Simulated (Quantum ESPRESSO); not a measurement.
MnAlGe: single-point calculation (part 1 of 3)

MnAlGe (P4/nmm, 6 atoms in the cell), computed with Kohn-Sham DFT of a periodic cell, PBEsol, GBRV 1.5 PBEsol, spin-polarised (Quantum ESPRESSO 7.5).

The structure derives from an entry of the Crystallography Open Database.

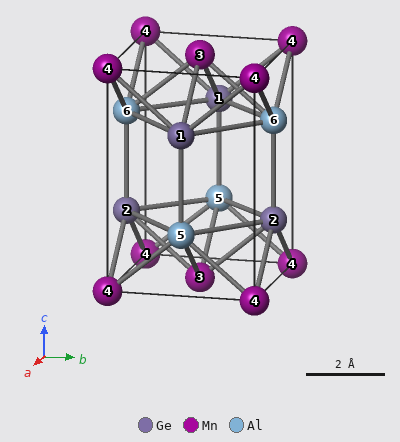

Figure 1. The structure as given in the input (ball-and-stick view of the cell of the calculation, seen slightly off an axis; atoms are numbered from 1 in the order of the input). An atom can appear more than once, as a periodic image.

The input:
```
&CONTROL
  calculation = 'scf'
  prefix = 'pwscf'
  outdir = './tmp'
  pseudo_dir = './pseudo'
  tprnfor = .true.
  tstress = .true.
  disk_io = 'low'
/
&SYSTEM
  ibrav = 0
  celldm(1) = 8
  nat = 6
  ntyp = 3
  ecutwfc = 45
  ecutrho = 360
  nbnd = 46
  occupations = 'smearing'
  smearing = 'fd'
  degauss = 0.00367493
  nspin = 2
  starting_magnetization(1) = 0
  starting_magnetization(2) = 0.2667
  starting_magnetization(3) = 0
/
&ELECTRONS
  conv_thr = 1.2d-09
  electron_maxstep = 120
  mixing_beta = 0.3
/
ATOMIC_SPECIES
Ge    72.6300 ge_pbesol_v1.4.uspp.F.UPF
Mn    54.9380 mn_pbesol_v1.5.uspp.F.UPF
Al    26.9815 al_pbesol_v1.uspp.F.UPF
CELL_PARAMETERS alat
  0.9245485064732   0.0000000000000   0.0000000000000
  0.0000000000000   0.9245485064732   0.0000000000000
  0.0000000000000   0.0000000000000   1.4014681371756
ATOMIC_POSITIONS crystal
Ge     0.0000000000    0.5000000000    0.7200000000
Ge     0.5000000000    0.0000000000    0.2800000000
Mn     0.5000000000    0.5000000000    0.0000000000
Mn     0.0000000000    0.0000000000    0.0000000000
Al     0.0000000000    0.5000000000    0.2730000000
Al     0.5000000000    0.0000000000    0.7270000000
K_POINTS automatic
7 7 5 0 0 0
```

File pp_density.in:
```
&INPUTPP
  prefix = 'pwscf'
  outdir = './tmp'
  filplot = 'density.dat'
  plot_num = 0
/
&PLOT
  nfile = 1
  filepp(1) = 'density.dat'
  iflag = 3
  output_format = 6
  fileout = 'density.cube'
/
```

File pp_potential.in:
```
&INPUTPP
  prefix = 'pwscf'
  outdir = './tmp'
  filplot = 'potential.dat'
  plot_num = 11
/
&PLOT
  nfile = 1
  filepp(1) = 'potential.dat'
  iflag = 3
  output_format = 6
  fileout = 'potential.cube'
/
```

File pp_spin.in:
```
&INPUTPP
  prefix = 'pwscf'
  outdir = './tmp'
  filplot = 'spin.dat'
  plot_num = 6
/
&PLOT
  nfile = 1
  filepp(1) = 'spin.dat'
  iflag = 3
  output_format = 6
  fileout = 'spin.cube'
/
```

Machine: 2 threads of Arm Neoverse V2, 112 GiB of memory available, shared host.

Launched with:
```bash
OMP_NUM_THREADS=1 mpirun -n 2 pw.x -nk 2 -in pw.in > pw.out
OMP_NUM_THREADS=1 mpirun -n 1 pp.x -in pp_density.in > pp_density.out
OMP_NUM_THREADS=1 mpirun -n 1 pp.x -in pp_potential.in > pp_potential.out
OMP_NUM_THREADS=1 mpirun -n 1 pp.x -in pp_spin.in > pp_spin.out
```

What the program printed:
```
This program is part of the open-source Quantum ESPRESSO suite
     for quantum simulation of materials; please cite
         "P. Giannozzi et al., J. Phys.:Condens. Matter 21 395502 (2009);
         "P. Giannozzi et al., J. Phys.:Condens. Matter 29 465901 (2017);
         "P. Giannozzi et al., J. Chem. Phys. 152 154105 (2020);
          URL
     in publications or presentations arising from this work. More details at

     Message from routine setup:
     using ibrav=0 with symmetry is DISCOURAGED, use correct ibrav instead

     K-points division:     npool     =       2
     Subspace diagonalization in iterative solution of the eigenvalue problem:
     a serial algorithm will be used

     G-vector sticks info
     --------------------
     sticks:   dense  smooth     PW     G-vecs:    dense   smooth      PW
     Sum        1565     777    233                70799    25055    3993

     Using Slab Decomposition

     bravais-lattice index     =            0
     lattice parameter (alat)  =       8.0000  a.u.
     unit-cell volume          =     613.3560 (a.u.)^3
     number of atoms/cell      =            6
     number of atomic types    =            3
     number of electrons       =        64.00
     number of Kohn-Sham states=           46
     kinetic-energy cutoff     =      45.0000  Ry
     charge density cutoff     =     360.0000  Ry
     scf convergence threshold =      1.2E-09
     mixing beta               =       0.3000
     number of iterations used =            8  plain     mixing
     Exchange-correlation= SLA  PW   PSX  PSC
                           (   1   4  10   8   0   0   0)

     celldm(1)=   8.000000  celldm(2)=   0.000000  celldm(3)=   0.000000
     celldm(4)=   0.000000  celldm(5)=   0.000000  celldm(6)=   0.000000

     crystal axes: (cart. coord. in units of alat)
               a(1) = (   0.924549   0.000000   0.000000 )
               a(2) = (   0.000000   0.924549   0.000000 )
               a(3) = (   0.000000   0.000000   1.401468 )

     reciprocal axes: (cart. coord. in units 2 pi/alat)
               b(1) = (  1.081609  0.000000  0.000000 )
               b(2) = (  0.000000  1.081609  0.000000 )
               b(3) = (  0.000000  0.000000  0.713537 )

     PseudoPot. # 1 for Ge read from file:
     ge_pbesol_v1.4.uspp.F.UPF
     Pseudo is Ultrasoft + core correction, Zval = 14.0
     Generated by new atomic code, or converted to UPF format
     Using radial grid of  873 points,  6 beta functions with:
                l(1) =   0
                l(2) =   0
                l(3) =   1
                l(4) =   1
                l(5) =   2
                l(6) =   2
     Q(r) pseudized with  8 coefficients,  rinner =    1.400   1.400   1.400
                                                       1.400   1.400

     PseudoPot. # 2 for Mn read from file:
     mn_pbesol_v1.5.uspp.F.UPF
     Pseudo is Ultrasoft + core correction, Zval = 15.0
     Generated by new atomic code, or converted to UPF format
     Using radial grid of  859 points,  6 beta functions with:
                l(1) =   0
                l(2) =   0
                l(3) =   1
                l(4) =   1
                l(5) =   2
                l(6) =   2
     Q(r) pseudized with  8 coefficients,  rinner =    0.950   0.950   0.950
                                                       0.950   0.950

     PseudoPot. # 3 for Al read from file:
     al_pbesol_v1.uspp.F.UPF
     Pseudo is Ultrasoft + core correction, Zval =  3.0
     Generated by new atomic code, or converted to UPF format
     Using radial grid of  893 points,  3 beta functions with:
                l(1) =   0
                l(2) =   1
                l(3) =   2
     Q(r) pseudized with  8 coefficients,  rinner =    0.900   0.900   0.900
                                                       0.900   0.900

     atomic species   valence    mass     pseudopotential
     Ge               14.00    72.63000     Ge( 1.00)
     Mn               15.00    54.93800     Mn( 1.00)
     Al                3.00    26.98150     Al( 1.00)

     Starting magnetic structure
     atomic species   magnetization
     Ge              0.000
     Mn              0.267
     Al              0.000

     16 Sym. Ops., with inversion, found ( 8 have fractional translation)

   Cartesian axes

     site n.     atom                  positions (alat units)
         1        Ge     tau(   1) = (   0.0000000   0.4622743   1.0090571  )
         2        Ge     tau(   2) = (   0.4622743   0.0000000   0.3924111  )
         3        Mn     tau(   3) = (   0.4622743   0.4622743   0.0000000  )
         4        Mn     tau(   4) = (   0.0000000   0.0000000   0.0000000  )
         5        Al     tau(   5) = (   0.0000000   0.4622743   0.3826008  )
         6        Al     tau(   6) = (   0.4622743   0.0000000   1.0188673  )

     number of k points=    30  Fermi-Dirac smearing, width (Ry)=  0.0037
                       cart. coord. in units 2pi/alat
        k(    1) = (   0.0000000   0.0000000   0.0000000), wk =   0.0040816
        k(    2) = (   0.0000000   0.0000000   0.1427075), wk =   0.0081633
        k(    3) = (   0.0000000   0.0000000   0.2854150), wk =   0.0081633
        k(    4) = (   0.0000000   0.1545156   0.0000000), wk =   0.0163265
        k(    5) = (   0.0000000   0.1545156   0.1427075), wk =   0.0326531
        k(    6) = (   0.0000000   0.1545156   0.2854150), wk =   0.0326531
        k(    7) = (   0.0000000   0.3090311   0.0000000), wk =   0.0163265
        k(    8) = (   0.0000000   0.3090311   0.1427075), wk =   0.0326531
        k(    9) = (   0.0000000   0.3090311   0.2854150), wk =   0.0326531
        k(   10) = (   0.0000000   0.4635467   0.0000000), wk =   0.0163265
        k(   11) = (   0.0000000   0.4635467   0.1427075), wk =   0.0326531
        k(   12) = (   0.0000000   0.4635467   0.2854150), wk =   0.0326531
        k(   13) = (   0.1545156   0.1545156   0.0000000), wk =   0.0163265
        k(   14) = (   0.1545156   0.1545156   0.1427075), wk =   0.0326531
        k(   15) = (   0.1545156   0.1545156   0.2854150), wk =   0.0326531
        k(   16) = (   0.1545156   0.3090311   0.0000000), wk =   0.0326531
        k(   17) = (   0.1545156   0.3090311   0.1427075), wk =   0.0653061
        k(   18) = (   0.1545156   0.3090311   0.2854150), wk =   0.0653061
        k(   19) = (   0.1545156   0.4635467   0.0000000), wk =   0.0326531
        k(   20) = (   0.1545156   0.4635467   0.1427075), wk =   0.0653061
        k(   21) = (   0.1545156   0.4635467   0.2854150), wk =   0.0653061
        k(   22) = (   0.3090311   0.3090311   0.0000000), wk =   0.0163265
        k(   23) = (   0.3090311   0.3090311   0.1427075), wk =   0.0326531
        k(   24) = (   0.3090311   0.3090311   0.2854150), wk =   0.0326531
        k(   25) = (   0.3090311   0.4635467   0.0000000), wk =   0.0326531
        k(   26) = (   0.3090311   0.4635467   0.1427075), wk =   0.0653061
        k(   27) = (   0.3090311   0.4635467   0.2854150), wk =   0.0653061
        k(   28) = (   0.4635467   0.4635467   0.0000000), wk =   0.0163265
        k(   29) = (   0.4635467   0.4635467   0.1427075), wk =   0.0326531
        k(   30) = (   0.4635467   0.4635467   0.2854150), wk =   0.0326531

     Dense  grid:    70799 G-vectors     FFT dimensions: (  48,  48,  72)

     Smooth grid:    25055 G-vectors     FFT dimensions: (  32,  32,  48)

     Check: negative core charge=   -0.000007
     Generating pointlists ...
     new r_m :   0.2501 (alat units)  2.0010 (a.u.) for type    1
     new r_m :   0.2475 (alat units)  1.9802 (a.u.) for type    2
     new r_m :   0.2475 (alat units)  1.9802 (a.u.) for type    3

     Initial potential from superposition of free atoms

     starting charge      62.9935, renormalised to      64.0000
     Starting wfcs are   52 randomized atomic wfcs

     Self-consistent Calculation

     iteration #  1     ecut=    45.00 Ry     beta= 0.30
     Davidson diagonalization with overlap
     ethr =  1.00E-02,  avg # of iterations =  4.2

     total energy              =    -861.82762001 Ry
     estimated scf accuracy    <       1.02293066 Ry

     total magnetization       =     4.88 Bohr mag/cell
     absolute magnetization    =     5.64 Bohr mag/cell

     iteration #  2     ecut=    45.00 Ry     beta= 0.30
     Davidson diagonalization with overlap
     ethr =  1.60E-03,  avg # of iterations =  2.1

     total energy              =    -861.89773942 Ry
     estimated scf accuracy    <       0.17831014 Ry

     total magnetization       =     4.83 Bohr mag/cell
     absolute magnetization    =     5.68 Bohr mag/cell

     iteration #  3     ecut=    45.00 Ry     beta= 0.30
     Davidson diagonalization with overlap
     ethr =  2.79E-04,  avg # of iterations =  3.1

     total energy              =    -861.91144882 Ry
     estimated scf accuracy    <       0.21228801 Ry

     total magnetization       =     4.80 Bohr mag/cell
     absolute magnetization    =     5.56 Bohr mag/cell

     iteration #  4     ecut=    45.00 Ry     beta= 0.30
     Davidson diagonalization with overlap
     ethr =  2.79E-04,  avg # of iterations =  1.2

     total energy              =    -861.94120064 Ry
     estimated scf accuracy    <       0.02659352 Ry

     total magnetization       =     4.69 Bohr mag/cell
     absolute magnetization    =     5.50 Bohr mag/cell

     iteration #  5     ecut=    45.00 Ry     beta= 0.30
     Davidson diagonalization with overlap
     ethr =  4.16E-05,  avg # of iterations =  2.6

     total energy              =    -861.94747814 Ry
     estimated scf accuracy    <       0.01136023 Ry

     total magnetization       =     4.25 Bohr mag/cell
     absolute magnetization    =     5.03 Bohr mag/cell

     iteration #  6     ecut=    45.00 Ry     beta= 0.30
     Davidson diagonalization with overlap
     ethr =  1.78E-05,  avg # of iterations =  2.1

     negative rho (up, down):  0.000E+00 3.131E-07

     total energy              =    -861.94976998 Ry
     estimated scf accuracy    <       0.00405892 Ry

     total magnetization       =     4.20 Bohr mag/cell
     absolute magnetization    =     4.95 Bohr mag/cell

     iteration #  7     ecut=    45.00 Ry     beta= 0.30
     Davidson diagonalization with overlap
     ethr =  6.34E-06,  avg # of iterations =  3.1

     total energy              =    -861.95205047 Ry
     estimated scf accuracy    <       0.00143904 Ry

     total magnetization       =     3.93 Bohr mag/cell
     absolute magnetization    =     4.61 Bohr mag/cell

     iteration #  8     ecut=    45.00 Ry     beta= 0.30
     Davidson diagonalization with overlap
     c_bands:  1 eigenvalues not converged
     ethr =  2.25E-06,  avg # of iterations =  3.6

     total energy              =    -861.95311278 Ry
     estimated scf accuracy    <       0.00058494 Ry

     total magnetization       =     3.71 Bohr mag/cell
     absolute magnetization    =     4.33 Bohr mag/cell

     iteration #  9     ecut=    45.00 Ry     beta= 0.30
     Davidson diagonalization with overlap
     ethr =  9.14E-07,  avg # of iterations =  2.9

     total energy              =    -861.95363499 Ry
     estimated scf accuracy    <       0.00018119 Ry

     total magnetization       =     3.58 Bohr mag/cell
     absolute magnetization    =     4.14 Bohr mag/cell

     iteration # 10     ecut=    45.00 Ry     beta= 0.30
     Davidson diagonalization with overlap
     ethr =  2.83E-07,  avg # of iterations =  2.6

     total energy              =    -861.95384406 Ry
     estimated scf accuracy    <       0.00002776 Ry

     total magnetization       =     3.49 Bohr mag/cell
     absolute magnetization    =     4.02 Bohr mag/cell

     iteration # 11     ecut=    45.00 Ry     beta= 0.30
     Davidson diagonalization with overlap
     ethr =  4.34E-08,  avg # of iterations =  2.2

     total energy              =    -861.95386221 Ry
     estimated scf accuracy    <       0.00001879 Ry

     total magnetization       =     3.52 Bohr mag/cell
     absolute magnetization    =     4.05 Bohr mag/cell

     iteration # 12     ecut=    45.00 Ry     beta= 0.30
     Davidson diagonalization with overlap
     ethr =  2.94E-08,  avg # of iterations =  2.6

     total energy              =    -861.95388779 Ry
     estimated scf accuracy    <       0.00000376 Ry

     total magnetization       =     3.49 Bohr mag/cell
     absolute magnetization    =     4.02 Bohr mag/cell

     iteration # 13     ecut=    45.00 Ry     beta= 0.30
     Davidson diagonalization with overlap
     ethr =  5.88E-09,  avg # of iterations =  2.2

     total energy              =    -861.95388979 Ry
     estimated scf accuracy    <       0.00000047 Ry

     total magnetization       =     3.49 Bohr mag/cell
     absolute magnetization    =     4.01 Bohr mag/cell

     iteration # 14     ecut=    45.00 Ry     beta= 0.30
     Davidson diagonalization with overlap
     ethr =  7.32E-10,  avg # of iterations =  2.2

     total energy              =    -861.95389017 Ry
     estimated scf accuracy    <       0.00000008 Ry

     total magnetization       =     3.49 Bohr mag/cell
     absolute magnetization    =     4.01 Bohr mag/cell

     iteration # 15     ecut=    45.00 Ry     beta= 0.30
     Davidson diagonalization with overlap
     ethr =  1.25E-10,  avg # of iterations =  1.9

     total energy              =    -861.95389025 Ry
     estimated scf accuracy    <       0.00000004 Ry

     total magnetization       =     3.49 Bohr mag/cell
     absolute magnetization    =     4.01 Bohr mag/cell

     iteration # 16     ecut=    45.00 Ry     beta= 0.30
     Davidson diagonalization with overlap
     ethr =  6.50E-11,  avg # of iterations =  2.5

     total energy              =    -861.95389031 Ry
     estimated scf accuracy    <          8.4E-09 Ry

     total magnetization       =     3.49 Bohr mag/cell
     absolute magnetization    =     4.01 Bohr mag/cell

     iteration # 17     ecut=    45.00 Ry     beta= 0.30
     Davidson diagonalization with overlap
     ethr =  1.31E-11,  avg # of iterations =  1.7

     Magnetic moment per site  (integrated on atomic sphere of radius R)
     atom   1 (R=0.250)  charge= 12.1043  magn= -0.0500
     atom   2 (R=0.250)  charge= 12.1043  magn= -0.0500
     atom   3 (R=0.248)  charge= 13.5009  magn=  1.7810
     atom   4 (R=0.248)  charge= 13.5009  magn=  1.7810
     atom   5 (R=0.248)  charge=  1.2409  magn= -0.0258
     atom   6 (R=0.248)  charge=  1.2409  magn= -0.0258

     End of self-consistent calculation

 ------ SPIN UP ------------

          k = 0.0000 0.0000 0.0000 (  3135 PWs)   bands (ev):

   -67.7433 -67.7165 -36.7235 -36.7235 -36.6007 -36.6007 -36.5666 -36.5365
   -12.3856 -12.3833 -12.3803 -12.3792 -12.3509 -12.3509 -12.3449 -12.3449
   -12.3448 -12.3391   0.0673   2.8445   5.6728   6.7910   8.3183   8.3183
     9.1702   9.5379   9.5379  10.2969  10.3847  10.6920  10.7292  10.7292
    11.3094  12.4371  12.7692  14.8154  14.8154  15.3691  16.0256  16.0557
    16.2545  16.2545  17.2381  18.8545  18.8545  20.2837

          k = 0.0000 0.0000 0.1427 (  3112 PWs)   bands (ev):

   -67.7433 -67.7165 -36.7235 -36.7235 -36.6007 -36.6007 -36.5666 -36.5365
   -12.3850 -12.3831 -12.3808 -12.3795 -12.3510 -12.3510 -12.3448 -12.3448
   -12.3446 -12.3392   0.2271   2.3242   6.1362   7.0303   8.1958   8.1958
     9.1709   9.8159   9.8159  10.2015  10.3218  10.4312  10.7315  10.7315
    11.3094  12.4372  13.3939  13.9218  13.9218  14.9523  15.3292  16.3148
    16.7092  17.3674  17.3674  19.0670  19.0670  20.8950

          k = 0.0000 0.0000 0.2854 (  3112 PWs)   bands (ev):
```

Time and hardware: the PBEsol single point behind this (6 atoms in its input) took 1.8 min of wall time on 2 MPI ranks of Arm Neoverse V2. The machine was shared with other jobs, which can slow a run.
